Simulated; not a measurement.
## CuSn$_{7}$O$_{16}$: geometry relaxation (part 1 of 3)

The run: geometry relaxation of CuSn$_{7}$O$_{16}$ (defect cell, 24 atoms in the cell). Method and program: DFT PBE, scalar-relativistic, plane waves, PAW, spin-polarised.

The structure derives from a Materials Project entry. It belongs to a series of runs on one base structure; here: Cu on a Sn site (a), charge +0, atoms relaxed at the host's cell. Figures and captions count atoms from 1; the log counts them from 0 in places.

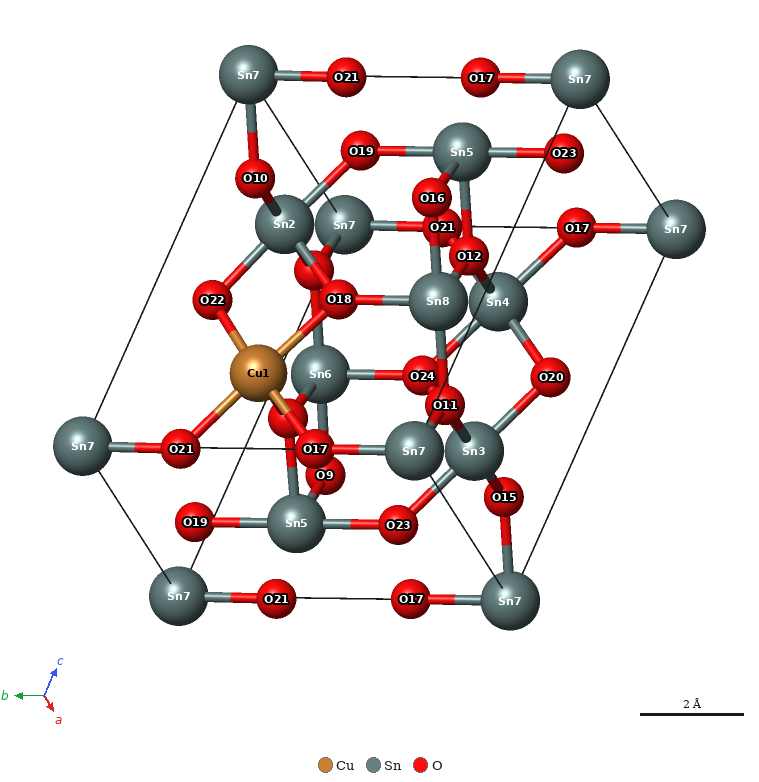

*The structure as given in the input (ball-and-stick view of the cell of the calculation, seen at an oblique angle; atoms are numbered from 1 in the order of the input). An atom can appear more than once, as a periodic image.*

### Results in brief

| quantity | value |
| --- | --- |
| outcome | converged |
| electrons treated | 213 |
| free energy | −57867.1342 eV |
| Fermi energy | 8.264 eV |
| gap on the k-point mesh | none (metallic) |
| net moment of the cell | 0.41 μB |
| integrated absolute moment | 0.49 μB |
| final volume | 301.82 Å³ |
| largest force (length of the vector) at the end | 0.011 eV/Å |
| hardware | 4 threads of Arm Neoverse V1, 24 GiB of memory available, shared host |
| wall time | 9.7 min (CPU time 38 min) |
| peak memory | 1.6 GiB |

### Input
```yaml
crystal:
  lattice:
    - [4.8271903452, -4.8271903452, 0.0]
    - [4.8271903452, 4.8271903452, 0.0]
    - [-4.8271903452, 0.0, 6.4763045089]
  atoms:
    - { symbol: Cu, position: [0.1117980064, 0.6256129014, 0.2460312834], spin: 2.0 }
    - { symbol: Sn, position: [0.375, 0.875, 0.75] }
    - { symbol: Sn, position: [0.625, 0.125, 0.25] }
    - { symbol: Sn, position: [0.875, 0.375, 0.75] }
    - { symbol: Sn, position: [0.5, 0.5, 0.0] }
    - { symbol: Sn, position: [0.75, 0.75, 0.5] }
    - { symbol: Sn, position: [0.0, 0.0, 0.0] }
    - { symbol: Sn, position: [0.25, 0.25, 0.5] }
    - { symbol: O, position: [0.821316149, 0.6352101528, 0.2587033291] }
    - { symbol: O, position: [0.0684234766, 0.875, 0.75] }
    - { symbol: O, position: [0.3184234766, 0.125, 0.25] }
    - { symbol: O, position: [0.5684234766, 0.375, 0.75] }
    - { symbol: O, position: [0.4341281086, 0.6340632506, 0.2546317045] }
    - { symbol: O, position: [0.6815765234, 0.875, 0.75] }
    - { symbol: O, position: [0.9315765234, 0.125, 0.25] }
    - { symbol: O, position: [0.1815765234, 0.375, 0.75] }
    - { symbol: O, position: [-0.0027138851, 0.2989651522, -0.0001473672] }
    - { symbol: O, position: [0.2575546497, 0.5551144619, 0.5045049123] }
    - { symbol: O, position: [0.5, 0.8065765234, 0.0] }
    - { symbol: O, position: [0.75, 0.0565765234, 0.5] }
    - { symbol: O, position: [-0.0096346522, 0.6990212057, -0.0071002382] }
    - { symbol: O, position: [0.2620859566, 0.9350196457, 0.5001877539] }
    - { symbol: O, position: [0.5, 0.1934234766, 0.0] }
    - { symbol: O, position: [0.75, 0.4434234766, 0.5] }
  host:
    lattice:
      - [4.8271903452, 0.0, 0.0]
      - [0.0, 4.8271903452, 0.0]
      - [0.0, 0.0, 3.2381522545]
    atoms:
      - { symbol: Sn, position: [0.5, 0.5, 0.5] }
      - { symbol: Sn, position: [0.0, 0.0, 0.0] }
      - { symbol: O, position: [0.1934234766, 0.8065765234, 0.5] }
      - { symbol: O, position: [0.8065765234, 0.1934234766, 0.5] }
      - { symbol: O, position: [0.3065765234, 0.3065765234, 0.0] }
      - { symbol: O, position: [0.6934234766, 0.6934234766, 0.0] }
basis:
  ecutwfc: 420
  xc_grid: 2
kpoints:
  mp_grid: { grid: [3, 3, 3], shift: [0.0, 0.0, 0.0] }
hamiltonian:
  xc: pbe
scf:
  occupations: { method: gaussian, width: 0.01 }
output:
  forces: true
  stress: false
  eigenvalues: true
  populations: true
  charged_corrections:
    defect_position: [0.125, 0.625, 0.25]
    epsilon: [[14.0248, 0.0, 0.0], [0.0, 14.0248, 0.0], [0.0, 0.0, 10.8937]]
  write_density: true
  write_potential: true
  elf: true
  volumetric_format: npy
magnetization:
  spin_polarized: true
relax:
  adjacent_minimum: "off"
  f_tol: 0.025
  max_steps: 45
```

Launch command:
```bash
dft run input.yaml --threads 4 --pin off --max-ram 10240MiB --backend cpu --events-out ev --progress --plain --runs-dir out
```

### Log
```
Engine: dft, aarch64-unknown-linux-gnu
Pseudopotentials: kind: paw
Pseudopotential: Cu, paw, valence charge 19, recommended cutoff 420 eV (normal), Cu.paw
Pseudopotential: Sn, paw, valence charge 14, recommended cutoff 420 eV (normal), Sn.paw
Pseudopotential: O, paw, valence charge 6, recommended cutoff 420 eV (normal), O.paw
Functional definition: PBE
  parameter kappa = 0.804
  parameter beta = 0.06672455060314922
  exchange = pbe_x(kappa = kappa, mu = beta*pi^2/3)
  correlation = pbe_c(beta = beta)
Crystal: 24 atoms, lattice volume = 301.819 Å³
Basis set: ecut = 420 eV, 5921 PW (Γ), exchange–correlation on 96×96×108 points (8 copies of the dense FFT grid, shifted against one another)
Bands: 132, of which v1, the nominal top of the filled ones, is band 107 counted from 1 (106 counted from 0)
Symmetry: 1 space group operations
Space group: P1 (ITA 1), of the structure as read, at distance tolerance 6.7e-5 Å
Magnetic group: BNS 1.1 (UNI 1), of the structure as read, at distance tolerance 6.7e-5 Å
k-points: 14 of 27 (time reversal used)
Non-local potential: Cu, projectors of the file, l = 0: 3, l = 1: 2, l = 2: 3, l = 3: 1
Non-local potential: Sn, projectors of the file, l = 0: 2, l = 1: 2, l = 2: 2, l = 3: 2
Non-local potential: O, projectors of the file, l = 0: 2, l = 1: 2, l = 2: 1
PAW form: soft (Blöchl's): semilocal exchange-correlation on the pseudo side does not see the compensation charge
PAW one-centre angular grid: Cu, 590 points (default); XC on 64 Gauss nodes
PAW one-centre angular grid: Sn, 590 points (default); XC on 64 Gauss nodes
PAW one-centre angular grid: O, 110 points (default); XC on 64 Gauss nodes
Initial density: superposition of atomic densities (chi_scale 0.1, normalization cell, long waves kept (reshape's long-wave potential 0.05 eV rms))
Starting moments: Σ|m| = 2 μB on 1 of 24 sites
Initial wavefunctions: pseudopotential atomic-orbital guess
Functional: x = pbe(κ = 0.804, μ = 0.2195149727645171), c = pbe(β = 0.06672455060314922)
SCF iter   1: F=—  HF=-57868.898276 eV  |F-HF|=—  |Δ(HF+E_count)|=         —  Δρ=5.77e-2 (↑5.77e-2 ↓4.48e-2)  dr2=1.43e1  dr2_m=2.56e0  M=1.074 μB ∫|m|=1.247 μB  β_m=0.30  ethr=3.10e-3  ⟨swp⟩=5.0  Hψ=13229  notcnv=0  defer=210
preconditioner: auto → Resta (q_TF=auto, 2.574 Å⁻¹)  ε∞=3.7  [insulator: Δε(μ)=0.010 eV  Ē_g=18.749 eV  σ=0.010 eV  W_gap=0.50  n_scr=84 (ndim 8)  ℏωp=30.6 eV  f_vac=0.001  D(μ)=10.05/eV (n_scr^D=68)  ε∞_Penn≈3.7]
spin=Collinear: Resta preconditioning applied to the charge; magnetization (m = ρ↑ − ρ↓) channel mixes plain (no charge-response kernel on spin).
SCF iter   2: F=—  HF=-57867.529886 eV  |F-HF|=—  |Δ(HF+E_count)|=    1.37e0  Δρ=5.50e-2 (↑2.98e-2 ↓5.50e-2)  dr2=7.21e0  dr2_m=3.02e0  M=1.150 μB ∫|m|=1.235 μB  β_m=0.30  ethr=3.10e-3  ⟨swp⟩=2.0  Hψ=5573  notcnv=0  defer=494
SCF iter   3: F=—  HF=-57867.394428 eV  |F-HF|=—  |Δ(HF+E_count)|=   1.35e-1  Δρ=4.29e-2 (↑4.29e-2 ↓2.59e-2)  dr2=9.68e0  dr2_m=3.97e-1  M=1.000 μB ∫|m|=1.161 μB  β_m=0.30  ethr=3.10e-3  ⟨swp⟩=2.0  Hψ=6464  notcnv=0  defer=494
SCF iter   4: F=—  HF=-57866.663072 eV  |F-HF|=—  |Δ(HF+E_count)|=   7.31e-1  Δρ=2.34e-2 (↑1.71e-2 ↓2.34e-2)  dr2=8.61e-1  dr2_m=8.65e-1  M=0.975 μB ∫|m|=1.117 μB  β_m=0.30  ethr=3.10e-3  ⟨swp⟩=2.0  Hψ=5394  notcnv=0  defer=490
SCF iter   5: F=—  HF=-57866.649986 eV  |F-HF|=—  |Δ(HF+E_count)|=   1.31e-2  Δρ=1.38e-2 (↑1.38e-2 ↓9.73e-3)  dr2=2.65e-1  dr2_m=2.94e-1  M=1.184 μB ∫|m|=1.255 μB  β_m=0.30  ethr=4.04e-4  ⟨swp⟩=2.0  Hψ=4549  notcnv=0  defer=490
SCF iter   6: F=—  HF=-57866.671085 eV  |F-HF|=—  |Δ(HF+E_count)|=   2.11e-2  Δρ=1.04e-2 (↑1.04e-2 ↓9.06e-3)  dr2=4.08e-2  dr2_m=2.51e-1  M=1.100 μB ∫|m|=1.219 μB  β_m=0.30  ethr=1.24e-4  ⟨swp⟩=2.5  Hψ=4632  notcnv=0  defer=490
SCF iter   7: F=—  HF=-57866.695954 eV  |F-HF|=—  |Δ(HF+E_count)|=   2.49e-2  Δρ=7.91e-3 (↑7.71e-3 ↓7.91e-3)  dr2=1.08e-2  dr2_m=1.65e-1  M=1.125 μB ∫|m|=1.245 μB  β_m=0.30  ethr=1.92e-5  ⟨swp⟩=2.0  Hψ=3637  notcnv=0  defer=490
SCF iter   8: F=—  HF=-57866.716318 eV  |F-HF|=—  |Δ(HF+E_count)|=   2.04e-2  Δρ=6.48e-3 (↑5.86e-3 ↓6.48e-3)  dr2=5.59e-3  dr2_m=1.04e-1  M=1.140 μB ∫|m|=1.260 μB  β_m=0.30  ethr=5.09e-6  ⟨swp⟩=2.4  Hψ=5793  notcnv=0  defer=490
Mixer restart at iter 8: flushing history
spin-set hold released at iteration 8 (site moments contracting): the magnetisation degrees of freedom join the quasi-Newton model from the next iteration; the mixer history was flushed
SCF iter   9: F=—  HF=-57866.725191 eV  |F-HF|=—  |Δ(HF+E_count)|=   8.87e-3  Δρ=5.10e-3 (↑5.10e-3 ↓4.68e-3)  dr2=2.41e-3  dr2_m=6.55e-2  M=1.147 μB ∫|m|=1.266 μB  β_m=0.65  ethr=2.63e-6  ⟨swp⟩=2.0  Hψ=5269  notcnv=0  defer=490
SCF iter  10: F=—  HF=-57866.807172 eV  |F-HF|=—  |Δ(HF+E_count)|=   8.20e-2  Δρ=1.00e-2 (↑6.09e-3 ↓1.00e-2)  dr2=6.66e-1  dr2_m=1.67e-2  M=1.148 μB ∫|m|=1.267 μB  β_m=0.19  ethr=1.13e-6  ⟨swp⟩=3.0  Hψ=8005  notcnv=0  defer=490  recentre
SCF iter  11: F=—  HF=-57866.736394 eV  |F-HF|=—  |Δ(HF+E_count)|=   7.08e-2  Δρ=2.93e-3 (↑2.93e-3 ↓2.27e-3)  dr2=1.61e-3  dr2_m=1.85e-2  M=1.148 μB ∫|m|=1.268 μB  β_m=0.30  ethr=1.13e-6  ⟨swp⟩=3.0  Hψ=8301  notcnv=0  defer=496
SCF iter  12: F=—  HF=-57866.741112 eV  |F-HF|=—  |Δ(HF+E_count)|=   4.72e-3  Δρ=3.53e-4 (↑3.28e-4 ↓3.53e-4)  dr2=5.89e-4  dr2_m=1.75e-4  M=1.148 μB ∫|m|=1.269 μB  β_m=0.38  ethr=7.57e-7  ⟨swp⟩=2.0  Hψ=6702  notcnv=0  defer=496
SCF iter  13: F=—  HF=-57866.741198 eV  |F-HF|=—  |Δ(HF+E_count)|=   8.60e-5  Δρ=1.92e-4 (↑1.86e-4 ↓1.92e-4)  dr2=4.40e-5  dr2_m=8.11e-5  M=1.148 μB ∫|m|=1.267 μB  β_m=0.59  ethr=2.77e-7  ⟨swp⟩=2.0  Hψ=3535  notcnv=0  defer=496
SCF iter  14: F=—  HF=-57866.741322 eV  |F-HF|=—  |Δ(HF+E_count)|=   1.24e-4  Δρ=1.59e-4 (↑1.59e-4 ↓1.08e-4)  dr2=1.41e-4  dr2_m=1.66e-5  M=1.148 μB ∫|m|=1.266 μB  β_m=0.55  ethr=7.34e-9  ⟨swp⟩=20.9  Hψ=40980  notcnv=0
SCF iter  15: F=—  HF=-57866.741327 eV  |F-HF|=—  |Δ(HF+E_count)|=   4.83e-6  Δρ=8.53e-5 (↑8.53e-5 ↓7.62e-5)  dr2=5.77e-5  dr2_m=3.58e-6  M=1.148 μB ∫|m|=1.265 μB  β_m=0.59  ethr=2.07e-8  ⟨swp⟩=2.0  Hψ=5007  notcnv=0
SCF iter  16: F=—  HF=-57866.741326 eV  |F-HF|=—  |Δ(HF+E_count)|=   9.25e-7  Δρ=4.96e-5 (↑4.92e-5 ↓4.96e-5)  dr2=2.44e-5  dr2_m=1.61e-6  M=1.148 μB ∫|m|=1.264 μB  β_m=0.53  ethr=2.07e-8  ⟨swp⟩=2.0  Hψ=4161  notcnv=0
SCF iter  17: F=—  HF=-57866.741324 eV  |F-HF|=—  |Δ(HF+E_count)|=   1.83e-6  Δρ=1.59e-5 (↑1.59e-5 ↓1.34e-5)  dr2=1.19e-6  dr2_m=3.09e-7  M=1.148 μB ∫|m|=1.264 μB  β_m=0.60  ethr=7.34e-9  ⟨swp⟩=12.3  Hψ=27521  notcnv=0
SCF iter  18: F=-57866.741324 eV  HF=-57866.741325 eV  |F-HF|=5.14e-7  |Δ(HF+E_count)|=   1.61e-7  Δρ=1.32e-5 (↑7.47e-6 ↓1.32e-5)  dr2=7.07e-7  dr2_m=1.66e-7  M=1.148 μB ∫|m|=1.264 μB  ethr=5.56e-10  ⟨swp⟩=9.5  Hψ=22872  notcnv=0
SCF 1 converged in 18 iterations: F = -57866.741324 eV  dr2 = 7.07e-7
  greatest PAW one-centre occupation: 1.000 electrons in one spin orbital (limit 2), on the Cu atom at site 0 (counted from 0), in its partial waves of l = 0
relax step   1: F+E_penalty+E_count = -57866.74132401 eV  Δ(F+E_penalty+E_count) = +0.000e0 eV  max|allowed force component| = 1.136e0 eV/Å  Δτ_max = 0.0000 Å  (18 SCF iters, dr2 threshold 1.56e-5 eV, accepted)
Initial density: handed on by an earlier stage of this run
Starting moments: Σ|m| = 2 μB on 1 of 24 sites; this step starts from the density that it was given
Initial wavefunctions: those handed on with the density
iter 1 solved again at ethr=2.39e-4 eV; its pass at ethr=3.10e-3 eV (dr2=5.09e-1 eV) is discarded
SCF iter   1: F=—  HF=-57866.993060 eV  |F-HF|=—  |Δ(HF+E_count)|=         —  Δρ=1.32e-2 (↑1.32e-2 ↓9.01e-3)  dr2=5.01e-1  dr2_m=1.70e-1  M=0.580 μB ∫|m|=0.765 μB  β_m=0.30  ethr=2.39e-4  ⟨swp⟩=1.2  Hψ=11404  notcnv=0  defer=480
preconditioner: auto → Kerker (q_TF=auto, 2.574 Å⁻¹)  [metal: Δε(μ)=0.005 eV  Ē_g=18.357 eV  σ=0.010 eV  W_gap=0.25  n_scr=84 (ndim 8)  ℏωp=30.6 eV  f_vac=0.044  D(μ)=29.32/eV (n_scr^D=396)]
spin=Collinear: Kerker preconditioning applied to the charge; magnetization (m = ρ↑ − ρ↓) channel mixes plain (no charge-response kernel on spin).
SCF iter   2: F=—  HF=-57867.034202 eV  |F-HF|=—  |Δ(HF+E_count)|=   4.11e-2  Δρ=8.89e-3 (↑8.15e-3 ↓8.89e-3)  dr2=4.22e-1  dr2_m=5.94e-2  M=1.148 μB ∫|m|=1.237 μB  β_m=0.27  ethr=2.35e-4  ⟨swp⟩=2.0  Hψ=6429  notcnv=0  defer=480
preconditioner: auto → Resta (q_TF=auto, 2.574 Å⁻¹)  ε∞=3.8  [insulator: Δε(μ)=0.031 eV  Ē_g=18.327 eV  σ=0.010 eV  W_gap=0.54  n_scr=84 (ndim 8)  ℏωp=30.6 eV  f_vac=0.044  D(μ)=4.99/eV (n_scr^D=30)  ε∞_Penn≈3.8]
spin=Collinear: Resta preconditioning applied to the charge; magnetization (m = ρ↑ − ρ↓) channel mixes plain (no charge-response kernel on spin).
SCF iter   3: F=—  HF=-57867.003797 eV  |F-HF|=—  |Δ(HF+E_count)|=   3.04e-2  Δρ=8.03e-3 (↑8.03e-3 ↓5.20e-3)  dr2=1.87e-1  dr2_m=6.12e-2  M=0.688 μB ∫|m|=0.830 μB  β_m=0.29  ethr=1.98e-4  ⟨swp⟩=2.0  Hψ=6095  notcnv=0  defer=480
SCF iter   4: F=—  HF=-57867.012451 eV  |F-HF|=—  |Δ(HF+E_count)|=   8.65e-3  Δρ=2.91e-3 (↑2.91e-3 ↓2.78e-3)  dr2=3.96e-2  dr2_m=1.10e-2  M=0.941 μB ∫|m|=1.039 μB  β_m=0.26  ethr=8.79e-5  ⟨swp⟩=2.0  Hψ=3467  notcnv=0  defer=480
SCF iter   5: F=—  HF=-57867.013437 eV  |F-HF|=—  |Δ(HF+E_count)|=   9.86e-4  Δρ=1.54e-3 (↑1.54e-3 ↓1.20e-3)  dr2=5.99e-3  dr2_m=3.16e-3  M=1.057 μB ∫|m|=1.140 μB  β_m=0.63  ethr=1.86e-5  ⟨swp⟩=2.0  Hψ=3529  notcnv=0  defer=480
SCF iter   6: F=—  HF=-57867.017543 eV  |F-HF|=—  |Δ(HF+E_count)|=   4.11e-3  Δρ=1.84e-3 (↑1.72e-3 ↓1.84e-3)  dr2=2.71e-2  dr2_m=1.61e-3  M=1.132 μB ∫|m|=1.221 μB  β_m=0.63  ethr=2.81e-6  ⟨swp⟩=2.0  Hψ=6390  notcnv=0  defer=480
SCF iter   7: F=—  HF=-57867.015351 eV  |F-HF|=—  |Δ(HF+E_count)|=   2.19e-3  Δρ=8.28e-4 (↑8.28e-4 ↓3.94e-4)  dr2=3.05e-3  dr2_m=4.08e-4  M=1.145 μB ∫|m|=1.242 μB  β_m=0.57  ethr=2.81e-6  ⟨swp⟩=2.0  Hψ=5189  notcnv=0  defer=480
SCF iter   8: F=—  HF=-57867.015110 eV  |F-HF|=—  |Δ(HF+E_count)|=   2.41e-4  Δρ=3.51e-4 (↑2.18e-4 ↓3.51e-4)  dr2=5.69e-4  dr2_m=8.22e-5  M=1.118 μB ∫|m|=1.222 μB  β_m=0.72  ethr=1.43e-6  ⟨swp⟩=2.0  Hψ=4337  notcnv=0  defer=480
SCF iter   9: F=—  HF=-57867.015198 eV  |F-HF|=—  |Δ(HF+E_count)|=   8.80e-5  Δρ=3.89e-4 (↑2.32e-4 ↓3.89e-4)  dr2=9.32e-4  dr2_m=3.46e-5  M=1.121 μB ∫|m|=1.224 μB  β_m=0.66  ethr=2.67e-7  ⟨swp⟩=2.0  Hψ=4674  notcnv=0  defer=480
SCF iter  10: F=—  HF=-57867.015138 eV  |F-HF|=—  |Δ(HF+E_count)|=   5.94e-5  Δρ=1.39e-4 (↑1.14e-4 ↓1.39e-4)  dr2=1.74e-4  dr2_m=3.85e-6  M=1.132 μB ∫|m|=1.237 μB  β_m=0.54  ethr=2.67e-7  ⟨swp⟩=2.0  Hψ=4369  notcnv=0  defer=480
SCF iter  11: F=—  HF=-57867.015138 eV  |F-HF|=—  |Δ(HF+E_count)|=   1.51e-7  Δρ=1.51e-4 (↑1.51e-4 ↓1.34e-4)  dr2=2.07e-4  dr2_m=5.64e-6  M=1.139 μB ∫|m|=1.242 μB  β_m=0.40  ethr=8.17e-8  ⟨swp⟩=2.0  Hψ=4866  notcnv=0  defer=480
iter 12 did not close the SCF: its close was put off for a magnetic moment that had not settled (scf_convergence_deferred on its scf_iter line)
SCF iter  12: F=-57867.015085 eV  HF=-57867.015121 eV  |F-HF|=3.61e-5  |Δ(HF+E_count)|=   1.75e-5  Δρ=7.14e-5 (↑7.14e-5 ↓5.41e-5)  dr2=3.77e-5  dr2_m=1.44e-6  M=1.138 μB ∫|m|=1.241 μB  β_m=0.45  ethr=3.79e-8  ⟨swp⟩=18.0  Hψ=30634  notcnv=0
SCF iter  13: F=-57867.015114 eV  HF=-57867.015118 eV  |F-HF|=3.52e-6  |Δ(HF+E_count)|=   2.81e-6  Δρ=2.53e-5 (↑2.53e-5 ↓1.79e-5)  dr2=4.08e-6  dr2_m=3.23e-7  M=1.137 μB ∫|m|=1.240 μB  ethr=1.77e-8  ⟨swp⟩=9.9  Hψ=26145  notcnv=0
SCF 2 converged in 13 iterations: F = -57867.015114 eV  dr2 = 4.08e-6
[... from here on the iterations of each SCF are left out, up to the last one ...]
relax step   2: F+E_penalty+E_count = -57867.01511446 eV  Δ(F+E_penalty+E_count) = -2.738e-1 eV  max|allowed force component| = 4.239e-1 eV/Å  Δτ_max = 0.0812 Å  (13 SCF iters, dr2 threshold 8.06e-5 eV, accepted)
preconditioner: auto → Kerker (q_TF=auto, 2.574 Å⁻¹)  [metal: Δε(μ)=0.008 eV  Ē_g=18.313 eV  σ=0.010 eV  W_gap=0.38  n_scr=84 (ndim 8)  ℏωp=30.6 eV  f_vac=0.044  D(μ)=27.34/eV (n_scr^D=324)]
spin=Collinear: Kerker preconditioning applied to the charge; magnetization (m = ρ↑ − ρ↓) channel mixes plain (no charge-response kernel on spin).
SCF 3 converged in 13 iterations: F = -57867.123819 eV  dr2 = 1.16e-6
```
